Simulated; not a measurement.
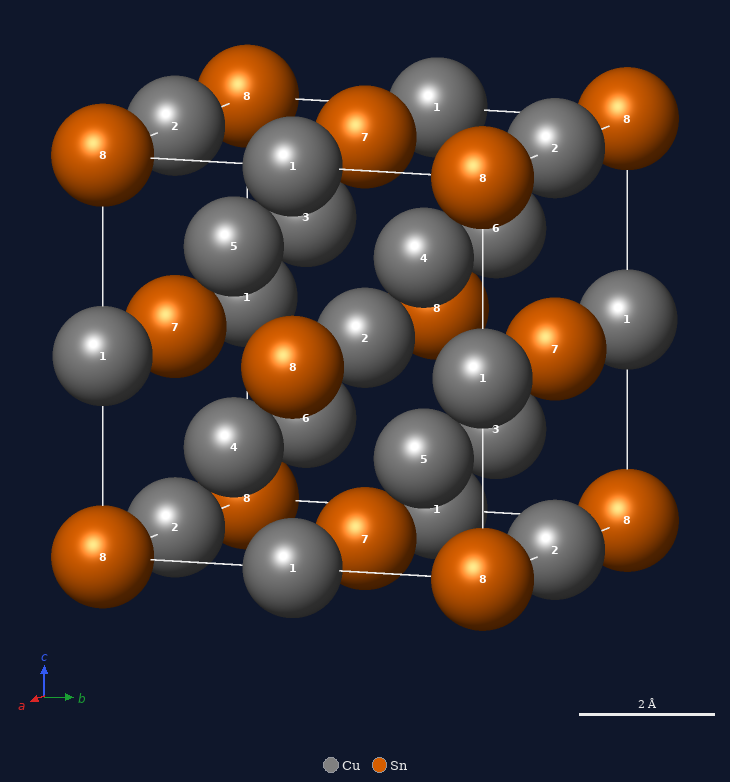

*The structure as given in the input (spheres-only view of the cell 2 times as large as that of the calculation, set on its symmetry axes, seen slightly off an axis; atoms are numbered from 1 in the order of the input). An atom can appear more than once, as a periodic image.*

**Single-point calculation of Cu$_{3}$Sn**

System: Cu$_{3}$Sn (Fm-3m, 8 atoms in the cell).
Method: DFT PBEsol, scalar-relativistic, plane waves, PAW, no spin polarisation.

The structure derives from a Materials Project entry. It belongs to a series of runs on one base structure; here: the relaxed cell repeated 2 times. Figures and captions count atoms from 1; the log counts them from 0 in places.

**Input file**
```yaml
crystal:
  lattice:
    - [0.0, -3.0260442, -3.0260442]
    - [0.0, 3.0260442, -3.0260442]
    - [6.0520883999, 0.0, 0.0]
  atoms:
    - { symbol: Cu, position: [0.5, 0.5, 0.0] }
    - { symbol: Cu, position: [0.0, 0.0, 0.5] }
    - { symbol: Cu, position: [1.0, 0.5, 0.25] }
    - { symbol: Cu, position: [0.5, 0.0, 0.75] }
    - { symbol: Cu, position: [0.0, 0.5, 0.75] }
    - { symbol: Cu, position: [0.5, 0.0, 0.25] }
    - { symbol: Sn, position: [0.5, 0.5, 0.5] }
    - { symbol: Sn, position: [0.0, 1.0, 0.0] }
basis:
  ecutwfc: 420
kpoints:
  mp_grid: { grid: [8, 8, 6] }
hamiltonian:
  xc: pbesol
scf:
  occupations: { method: gaussian, width: 0.15 }
output:
  forces: true
  stress: true
  eigenvalues: true
```

Command:
```bash
dft run input.yaml --threads 2 --pin off --max-ram 5120MiB --backend cpu --events-out ev --progress --plain --runs-dir out
```

**Output**
```
Engine: dft, x86_64-unknown-linux-gnu
Pseudopotentials: kind: paw
Pseudopotential: Cu, paw, valence charge 19, recommended cutoff 420 eV (normal), Cu.paw
Pseudopotential: Sn, paw, valence charge 14, recommended cutoff 420 eV (normal), Sn.paw
Functional definition: PBEsol
  exchange = pbesol_x
  correlation = pbesol_c
Crystal: 8 atoms, lattice volume = 110.837 Å³
Basis set: ecut = 420 eV, 2173 PW (Γ), exchange–correlation on 60×60×90 points (8 copies of the dense FFT grid, shifted against one another)
Bands: 86, of which v1, the nominal top of the filled ones, is band 71 counted from 1 (70 counted from 0)
Symmetry: 32 space group operations
Space group: Fm-3m (ITA 225), of the structure as read, at distance tolerance 4.8e-5 Å
k-points: 60 of 384
Non-local potential: Cu, projectors of the file, l = 0: 3, l = 1: 2, l = 2: 3, l = 3: 1
Non-local potential: Sn, projectors of the file, l = 0: 2, l = 1: 2, l = 2: 2, l = 3: 2
PAW form: soft (Blöchl's): semilocal exchange-correlation on the pseudo side does not see the compensation charge
PAW frozen core: Cu, regenerated for the run's functional, and the local potential with it (the file was generated under x = pbe(κ = 0.804, μ = 0.2195149727645171), c = pbe(β = 0.06672455060314922))
PAW frozen core: Sn, regenerated for the run's functional, and the local potential with it (the file was generated under x = pbe(κ = 0.804, μ = 0.2195149727645171), c = pbe(β = 0.06672455060314922))
PAW one-centre angular grid: Cu, 590 points (default); XC on 64 Gauss nodes
PAW one-centre angular grid: Sn, 590 points (default); XC on 64 Gauss nodes
Initial density: superposition of atomic densities (neutral atoms: chi_scale 0, normalization atom), corrected by the library's trained network
Initial wavefunctions: pseudopotential atomic-orbital guess
Functional: x = pbesol(κ = 0.804, μ = 0.12345679012345678), c = pbesol(β = 0.046)
SCF iter   1: F=—  HF=-51431.818029 eV  |F-HF|=—  |Δ(HF+E_count)|=         —  Δρ=1.51e-2  dr2=1.38e-1  ethr=1.77e-3  ⟨swp⟩=5.5  Hψ=18365  notcnv=0  defer=143
preconditioner: auto → Kerker (q_TF=auto, 2.843 Å⁻¹)  [metal: Δε(μ)=0.013 eV  Ē_g=13.112 eV  σ=0.150 eV  W_gap=0.05  n_scr=36 (ndim 8)  ℏωp=34.2 eV  f_vac=0.000  D(μ)=2.34/eV (n_scr^D=14)]
SCF iter   2: F=—  HF=-51431.789288 eV  |F-HF|=—  |Δ(HF+E_count)|=   2.87e-2  Δρ=1.96e-3  dr2=2.50e-3  ethr=9.68e-5  ⟨swp⟩=2.0  Hψ=8182  notcnv=0  defer=216
SCF iter   3: F=—  HF=-51431.787564 eV  |F-HF|=—  |Δ(HF+E_count)|=   1.72e-3  Δρ=1.84e-3  dr2=2.68e-3  ethr=1.76e-6  ⟨swp⟩=2.0  Hψ=7824  notcnv=0  defer=216
SCF iter   4: F=—  HF=-51431.786667 eV  |F-HF|=—  |Δ(HF+E_count)|=   8.97e-4  Δρ=2.15e-4  dr2=5.40e-5  ethr=1.76e-6  ⟨swp⟩=2.1  Hψ=6147  notcnv=0  defer=216
SCF iter   5: F=—  HF=-51431.786732 eV  |F-HF|=—  |Δ(HF+E_count)|=   6.49e-5  Δρ=9.12e-5  dr2=1.24e-5  ethr=3.80e-8  ⟨swp⟩=2.0  Hψ=8915  notcnv=0  defer=216
SCF iter   6: F=—  HF=-51431.786731 eV  |F-HF|=—  |Δ(HF+E_count)|=   1.42e-6  Δρ=9.65e-5  dr2=6.47e-6  ethr=8.77e-9  ⟨swp⟩=3.0  Hψ=9253  notcnv=0  defer=216
SCF iter   7: F=—  HF=-51431.786729 eV  |F-HF|=—  |Δ(HF+E_count)|=   1.44e-6  Δρ=1.86e-5  dr2=5.17e-7  ethr=4.56e-9  ⟨swp⟩=2.0  Hψ=7828  notcnv=0  defer=216
SCF iter   8: F=-51431.786729 eV  HF=-51431.786729 eV  |F-HF|=6.18e-8  |Δ(HF+E_count)|=   4.24e-8  Δρ=6.04e-6  dr2=6.95e-8  ethr=7.04e-11  ⟨swp⟩=10.1  Hψ=23969  notcnv=0
SCF 1 converged in 8 iterations: F = -51431.786729 eV  dr2 = 6.95e-8
  greatest PAW one-centre occupation: 1.000 electrons in one spin orbital (limit 2), on the Cu atom at site 1 (counted from 0), in its partial waves of l = 0
```

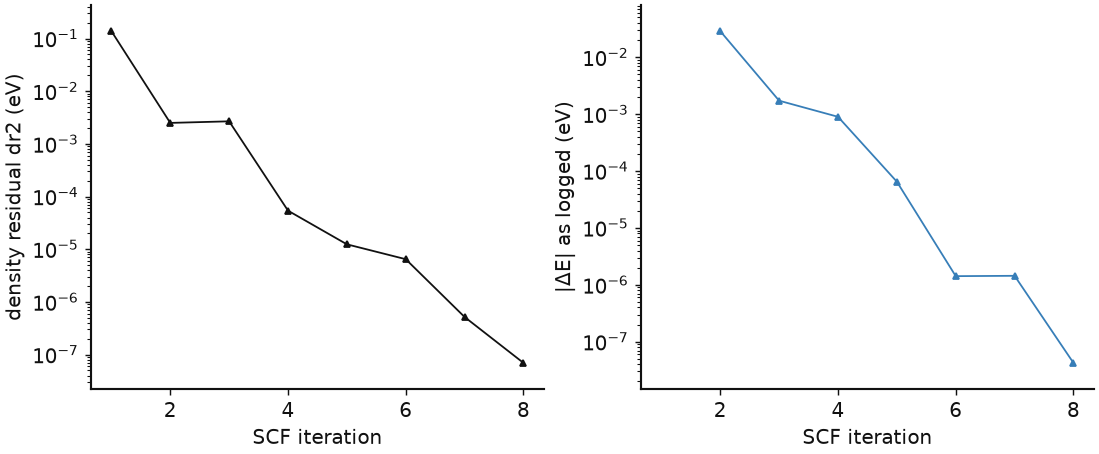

*Convergence of the self-consistent field: density residual dr2 and size of the energy change against the SCF iteration.*

The residual falls almost steadily, with no more than small rises.

```
SCF converged after 8 iterations
Free energy (F): -51431.786729 eV
Harris-Foulkes:  -51431.786729 eV  (|F-HF|=6.18e-8)
Internal energy: -51431.760549 eV  (E = F + TS)
E sigma→0 (E₀):  -51431.773639 eV
Entropy (-TS):   -0.026180 eV (-3.272 meV/atom)
Fermi energy:    16.776014 eV
--- Per-component energies (eV) ---
  E_band       = -2229.175003
  E_kinetic    = 2183.446001
  E_local      = -27080.621287  (includes V_loc(G=0)·N_el)
  E_nonlocal   = 2311.265212
  E_hartree    = 12347.701631
  E_xc         = -1292.128178
  E_vxc        = -886.264728  (∫ρ·V_xc dr)
  E_paw        = -17914.307364  (= ΣΔE_a)
  E_vpaw       = -3452.421524  (= ΣTr[D̂ρ^β])
  E_aug_tail   = 0.001521  (compensation charges beyond the density's cutoff)
  E_ewald      = -21988.924980
  E_core_change = 1.806893  (= ΣΔE_core)
  E_smearing   = -0.026180  (= −TS)
  E_closure    = 0.000000  (closes the sum)
  Σ components = -51431.786729   (vs F -51431.786729, Δ=0.00e0)
--- Forces (eV/Å), atoms counted from 1 ---
  atom   1  Cu     0.00000000     0.00000000    -0.00000000
  atom   2  Cu     0.00000000    -0.00000000    -0.00000000
  atom   3  Cu     0.00000000     0.00000000     0.00000000
  atom   4  Cu    -0.00000000     0.00000000     0.00000000
  atom   5  Cu    -0.00000000    -0.00000000    -0.00000000
  atom   6  Cu     0.00000000    -0.00000000    -0.00000000
  atom   7  Sn     0.00000000     0.00000000     0.00000000
  atom   8  Sn     0.00000000     0.00000000    -0.00000000
  max |Σ_I F_I| component: 8.67e-18 eV/Å
--- Stress (GPa, compression-positive) ---
       -0.002778      -0.000000       0.000000
       -0.000000       0.329552      -0.000000
        0.000000       0.000000       0.329552
  P = ⅓ Tr σ = 0.2188 GPa (2.188 kbar)
--- Band table (eV; the first three rows and the last of 60) ---
  k-point 0: bands = ["-96.2501", "-96.2498", "-96.2495", "-96.2491", "-95.7955", "-95.7954", "-53.7863", "-53.7858", "-53.7858", "-53.7852", "-53.7843", "-53.7843", "-53.7798", "-53.7789", "-53.7789", "-53.7782", "-53.7778", "-53.7778", "-53.3316", "-53.3309", "-53.3294", "-53.3294", "-53.3290", "-53.3290", "-4.9646", "-4.9498", "-4.9498", "-4.9498", "-4.9277", "-4.9277", "-4.9047", "-4.8936", "-4.8936", "-4.8798", "4.9757", "7.9286", "9.6808", "11.7048", "11.9040", "11.9040", "11.9046", "11.9734", "12.2371", "12.2381", "12.7136", "12.7769", "12.7769", "12.8523", "12.8523", "12.9896", "12.9896", "12.9897", "13.5268", "13.6677", "13.6677", "13.6973", "13.8373", "13.8373", "13.8377", "13.8624", "13.8806", "13.8815", "13.9026", "14.1143", "14.1159", "14.1558", "14.1791", "14.2312", "14.2312", "17.3017", "18.0542", "18.4432", "19.0910", "19.0910", "19.0916", "20.1728", "20.1737", "20.1737", "20.9507", "21.9011", "21.9011", "21.9012", "26.4869", "26.4869", "26.6344", "26.6348"]
  k-point 1: bands = ["-96.2501", "-96.2498", "-96.2494", "-96.2492", "-95.7954", "-95.7954", "-53.7859", "-53.7857", "-53.7857", "-53.7847", "-53.7844", "-53.7844", "-53.7802", "-53.7788", "-53.7788", "-53.7786", "-53.7779", "-53.7779", "-53.3315", "-53.3309", "-53.3294", "-53.3294", "-53.3290", "-53.3290", "-4.9636", "-4.9508", "-4.9483", "-4.9483", "-4.9292", "-4.9292", "-4.9037", "-4.8940", "-4.8927", "-4.8807", "5.0903", "7.4838", "9.9945", "11.7376", "11.9026", "11.9384", "11.9384", "12.0450", "12.2626", "12.3002", "12.6202", "12.6202", "12.6691", "12.9462", "12.9989", "12.9989", "12.9993", "12.9993", "13.4524", "13.4524", "13.5135", "13.6894", "13.7380", "13.7759", "13.7759", "13.8637", "13.8802", "13.9230", "13.9756", "14.0951", "14.1148", "14.1157", "14.3862", "14.6168", "14.6168", "17.3455", "17.7968", "18.0913", "18.3175", "18.3175", "19.5184", "19.8118", "20.8179", "20.8179", "21.1730", "21.9171", "22.3822", "22.3822", "25.2753", "25.2753", "26.6904", "27.0270"]
  k-point 2: bands = ["-96.2500", "-96.2499", "-96.2494", "-96.2492", "-95.7954", "-95.7954", "-53.7854", "-53.7854", "-53.7847", "-53.7847", "-53.7847", "-53.7834", "-53.7814", "-53.7799", "-53.7786", "-53.7786", "-53.7781", "-53.7781", "-53.3314", "-53.3310", "-53.3293", "-53.3293", "-53.3291", "-53.3291", "-4.9608", "-4.9534", "-4.9443", "-4.9443", "-4.9332", "-4.9332", "-4.9009", "-4.8954", "-4.8901", "-4.8832", "5.4300", "6.7007", "10.4760", "11.3744", "12.0404", "12.0404", "12.2446", "12.2490", "12.3331", "12.3817", "12.4095", "12.4095", "12.5624", "12.7891", "13.0304", "13.0304", "13.1820", "13.1820", "13.2374", "13.2374", "13.4893", "13.5450", "13.6156", "13.6156", "13.8342", "13.8672", "13.8767", "13.9682", "14.0196", "14.0350", "14.1099", "14.1147", "15.0186", "15.3330", "15.3330", "17.0389", "17.2263", "17.2263", "17.5117", "18.2138", "18.8731", "19.0202", "21.6761", "21.6761", "21.8884", "23.4597", "23.6417", "23.6417", "23.8872", "23.8872", "25.5015", "26.8602"]
  k-point 59: bands = ["-96.2496", "-96.2496", "-96.2496", "-96.2496", "-95.7954", "-95.7954", "-53.7862", "-53.7862", "-53.7851", "-53.7851", "-53.7827", "-53.7827", "-53.7827", "-53.7827", "-53.7775", "-53.7775", "-53.7775", "-53.7775", "-53.3305", "-53.3305", "-53.3296", "-53.3296", "-53.3296", "-53.3296", "-4.9463", "-4.9463", "-4.9463", "-4.9463", "-4.9277", "-4.9277", "-4.8985", "-4.8985", "-4.8846", "-4.8846", "8.0517", "8.0517", "10.6070", "10.6070", "10.6070", "10.6070", "11.3969", "11.3969", "12.4736", "12.4736", "12.7539", "12.7539", "12.7539", "12.7539", "12.8307", "12.8307", "13.0438", "13.0438", "13.0438", "13.0438", "13.3805", "13.3805", "13.4183", "13.4183", "14.0135", "14.0135", "14.0135", "14.0135", "14.0541", "14.0541", "14.1112", "14.1112", "14.2617", "14.2617", "14.2617", "14.2617", "14.2847", "14.2847", "20.6653", "20.6653", "20.8640", "20.8640", "21.3864", "21.3864", "21.3864", "21.3864", "27.3132", "27.3132", "27.3132", "27.3132", "27.9736", "27.9736"]
```

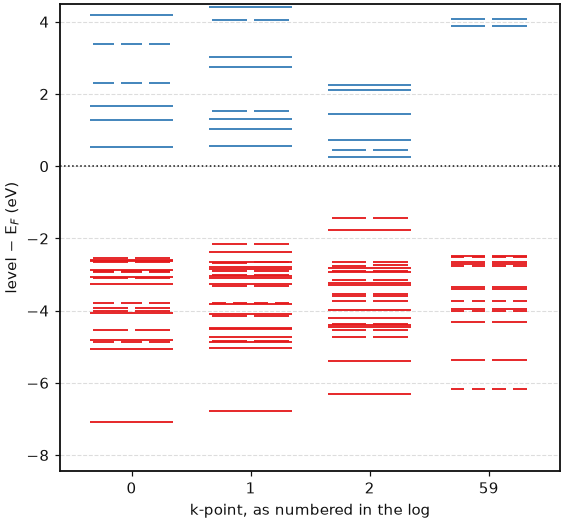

*Kohn–Sham levels near the Fermi level (dotted) at the few k-points that the log prints; levels within 0.02 eV of each other stand side by side.*

The system is metallic on the full mesh.

**Results in brief**

```csv
quantity,value
outcome,converged
space group (tolerance 0.01 Å),Fm-3m (225)
electrons treated,142
free energy,−51431.7867 eV
Fermi energy,16.776 eV
gap on the k-point mesh,none (metallic)
pressure,0.22 GPa
largest force (length of the vector),under 0.001 eV/Å
hardware,"2 threads of Intel Xeon (Granite Rapids), 32 GiB of memory available, shared host"
wall time,9.2 s (CPU time 18 s)
peak memory,0.75 GiB
```
